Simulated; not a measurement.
**Single-point calculation of AlN**

AlN (Fm-3m, 2 atoms in the cell), computed with DFT, r2SCAN, plane waves, PAW, no spin polarisation.

The structure derives from a Materials Project entry. Figures and captions count atoms from 1; the log counts them from 0 in places.

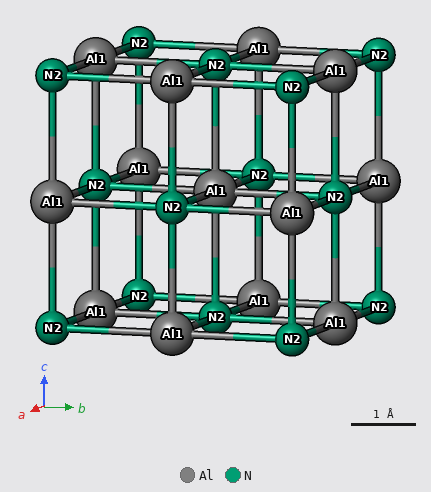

Fig. 1: The structure as given in the input (ball-and-stick view of the cell 4 times as large as that of the calculation, set on its symmetry axes, seen slightly off an axis; atoms are numbered from 1 in the order of the input). Near neighbours in the crystal (not all of them lie inside the picture): Al has 6 N at 2.02 Å; N has 6 Al at 2.02 Å.

## The input
```yaml
crystal:
  lattice:
    - [0.0, 2.0188695352, 2.0188695352]
    - [2.0188695352, 0.0, 2.0188695352]
    - [2.0188695352, 2.0188695352, 0.0]
  atoms:
    - { symbol: Al, position: [0.5, 0.5, 0.5] }
    - { symbol: "N", position: [0.0, 0.0, 0.0] }
basis:
  ecutwfc: 500
  precision: f64
kpoints:
  mp_grid: { grid: [10, 10, 10] }
hamiltonian:
  xc: r2scan
scf:
  occupations: { method: gaussian, width: 0.02 }
  eigensolver: { kind: davidson }
  algorithm: direct_min
output:
  forces: true
  eigenvalues: true
  stress: true
```

Run as:
```bash
dft run input.yaml --threads 1 --pin off --max-ram 3072MiB --backend cpu --events-out ev --progress --plain --runs-dir out
```

## Output
```
Engine: dft, aarch64-unknown-linux-gnu
Pseudopotentials: kind: paw
Pseudopotential: Al, paw, valence charge 3, recommended cutoff 500 eV (meta_gga), Al.paw
Pseudopotential: N, paw, valence charge 5, recommended cutoff 500 eV (meta_gga), N.paw
Functional definition: r2SCAN
  parameter k0 = 0.174
  parameter k1 = 0.065
  parameter a1 = 4.9479
  exchange = r2scan_x(k0 = k0, k1 = k1, a1 = a1)
  correlation = r2scan_c
Crystal: 2 atoms, lattice volume = 16.457 Å³
Basis set: ecut = 500 eV, 411 PW (Γ), exchange–correlation on 96×96×96 points (64 copies of the dense FFT grid, shifted against one another)
Bands: 8, of which v1, the nominal top of the filled ones, is band 4 counted from 1 (3 counted from 0)
Symmetry: 48 space group operations
Space group: Fm-3m (ITA 225), of the structure as read, at distance tolerance 2.5e-5 Å
k-points: 47 of 1000
Non-local potential: Al, projectors of the file, l = 0: 2, l = 1: 2, l = 2: 1
Non-local potential: N, projectors of the file, l = 0: 2, l = 1: 2, l = 2: 1
PAW form: soft (Blöchl's): semilocal exchange-correlation on the pseudo side does not see the compensation charge
PAW frozen core: Al, regenerated for the run's functional (the file was generated under x = pbe(κ = 0.804, μ = 0.2195149727645171), c = pbe(β = 0.06672455060314922))
PAW frozen core: N, regenerated for the run's functional (the file was generated under x = pbe(κ = 0.804, μ = 0.2195149727645171), c = pbe(β = 0.06672455060314922))
PAW one-centre angular grid: Al, 302 points (default); XC on 160 Gauss nodes
PAW one-centre angular grid: N, 302 points (default); XC on 160 Gauss nodes
Initial density: superposition of atomic densities (neutral atoms: chi_scale 0, normalization atom), corrected by the library's trained network
Initial wavefunctions: pseudopotential atomic-orbital guess
Functional: x = r2scan, c = r2scan; τ floored in thin density (d = 2e-4 eV/Å³)
SCF iter   1: F=—  HF=-928.014598 eV  |F-HF|=—  |Δ(HF+E_count)|=         —  Δρ=7.49e-3  dr2=9.34e-3  dr2_τ=1.68e-1  ethr=1.77e-3  ⟨swp⟩=6.7  Hψ=1882  notcnv=1
preconditioner: auto → none  [insulator: Δε(μ)=5.490 eV  Ē_g=18.150 eV  σ=0.020 eV  W_gap=1.00  n_scr=0 (ndim 8)  ℏωp=25.9 eV  f_vac=0.000  D(μ)=0.00/eV (n_scr^D=0)  ε∞_Penn≈3.0]
SCF iter   2: F=—  HF=-928.149814 eV  |F-HF|=—  |Δ(HF+E_count)|=   1.35e-1  Δρ=7.20e-3  dr2=5.51e-3  dr2_τ=7.51e-4  ethr=1.17e-4  ⟨swp⟩=4.5  Hψ=1294  notcnv=1  defer=2
iter 3 solved again at ethr=8.42e-7 eV; its pass at ethr=6.89e-5 eV (dr2=6.73e-5 eV) is discarded
SCF iter   3: F=—  HF=-928.148633 eV  |F-HF|=—  |Δ(HF+E_count)|=   1.18e-3  Δρ=8.69e-4  dr2=8.56e-5  dr2_τ=1.31e-5  ethr=8.42e-7  ⟨swp⟩=3.5  Hψ=1700  notcnv=0
eigensolver tolerance schedule calibrated: the retry pair's looser diagonalisation under-reported the residual by θ = 0.21 (0.11/decade); ethr = c·dr2/N_el runs at the constant in force after the calibration composes with the one it found (an armed cap, an earlier calibration), c = 8.0e-2
SCF iter   4: F=-928.148615 eV  HF=-928.148615 eV  |F-HF|=7.52e-8  |Δ(HF+E_count)|=   1.80e-5  Δρ=1.82e-5  dr2=1.83e-8  dr2_τ=2.07e-9  ethr=8.42e-7  ⟨swp⟩=2.0  Hψ=572  notcnv=0
SCF 1 converged in 4 iterations: F = -928.148615 eV  dr2 = 1.83e-8
  Residual-converged pass: ⟨swp⟩=4.0  Hψ=918  notcnv=0  max |occ|·‖R‖ = 6.4e-6 eV (tolerance 6.7e-6 eV)  dr2=2.37e-8  dr2_τ=3.79e-9  dr2_onsite=2.27e-9  max |Δocc| = 0.0e0
  greatest PAW one-centre occupation: 0.792 electrons in one spin orbital (limit 2), on the N atom at site 1 (counted from 0), in its partial waves of l = 0
```

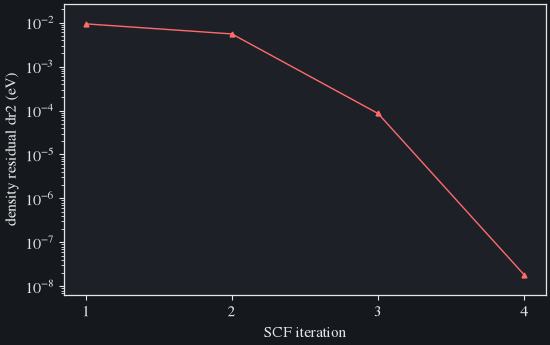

Fig. 2: Convergence of the self-consistent field: density residual dr2 against the SCF iteration. The residual falls at every step.

```
SCF converged after 4 iterations
Stability not checked: this state was not tested for a lower state beside it, because a direct minimisation reached the state, and no test of it is asked (direct_minimisation; see scf.lower_state_search)
Free energy (F): -928.148615 eV
Harris-Foulkes:  -928.148615 eV  (|F-HF|=7.52e-8)
Internal energy: -928.148615 eV  (E = F + TS)
E sigma→0 (E₀):  -928.148615 eV
Fermi energy:    13.857257 eV
--- Per-component energies (eV) ---
  E_band       = 35.442554
  E_kinetic    = 164.346251
  E_local      = -169.596345  (includes V_loc(G=0)·N_el)
  E_nonlocal   = 53.057471
  E_hartree    = 62.830839
  E_xc         = -100.279063
  E_vxc        = -121.240930  (∫ρ·V_xc dr)
  E_paw        = -602.159853  (= ΣΔE_a)
  E_vpaw       = -23.244338  (= ΣTr[D̂ρ^β])
  E_aug_tail   = 0.000018  (compensation charges beyond the density's cutoff)
  E_vtau       = 6.459016  (kinetic-family band-sum trace: ∫τ·v_τ [+ j·A + Jᵃ·Aᵃ] dr)
  E_ewald      = -336.258259
  E_core_change = -0.089673  (= ΣΔE_core)
  E_smearing   = -0.000000  (= −TS)
  E_closure    = 0.000000  (closes the sum)
  Σ components = -928.148615   (vs F -928.148615, Δ=0.00e0)
--- Forces (eV/Å), atoms counted from 1 ---
  atom   1  Al     0.00000000     0.00000000     0.00000000
  atom   2  N     -0.00000000     0.00000000     0.00000000
  max |Σ_I F_I| component: 6.57e-31 eV/Å
--- Stress (GPa, compression-positive) ---
        0.000456       0.000000       0.000000
       -0.000000       0.000456       0.000000
        0.000000      -0.000000       0.000456
  P = ⅓ Tr σ = 0.0005 GPa (0.005 kbar)
--- Band table (eV; the first three rows and the last of 47) ---
  k-point 0: bands = ["-7.3323", "11.0964", "11.0964", "11.0964", "17.6261", "24.0304", "24.0304", "24.0304"]
  k-point 1: bands = ["-7.1234", "10.0641", "10.9659", "10.9659", "18.2610", "23.2121", "24.3553", "24.3553"]
  k-point 2: bands = ["-6.5178", "7.8621", "10.6487", "10.6487", "18.9029", "22.8433", "24.6315", "24.6315"]
  k-point 46: bands = ["-2.9773", "4.6562", "5.9563", "7.2314", "19.6631", "21.2545", "24.1721", "25.0825"]
```

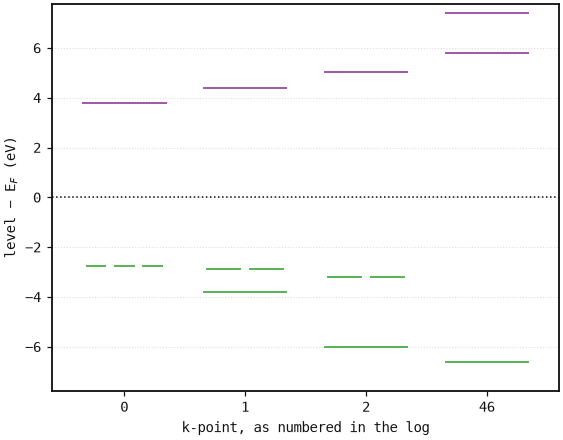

Fig. 3: Kohn–Sham levels near the Fermi level (dotted) at the few k-points that the log prints; levels within 0.02 eV of each other stand side by side. Among these points the highest filled and lowest empty levels are 6.53 eV apart; the gap on the full mesh, 5.52 eV, has an edge at a point that isn't printed.

## Results in brief

- outcome: converged
- space group (tolerance 0.01 Å): Fm-3m (225)
- electrons treated: 8
- free energy: −928.1486 eV
- Fermi energy: 13.857 eV
- gap on the k-point mesh: 5.52 eV
- pressure: 0.00 GPa
- largest force (length of the vector): under 0.001 eV/Å
- hardware: 1 thread of Arm Neoverse V2, 24 GiB of memory available, shared host
- wall time: 2.1 s
- peak memory: 0.31 GiB

## Notes

Settings chosen away from the usual ones: scf.eigensolver.kind set to davidson; basis.precision set to f64; scf.algorithm set to direct_min.
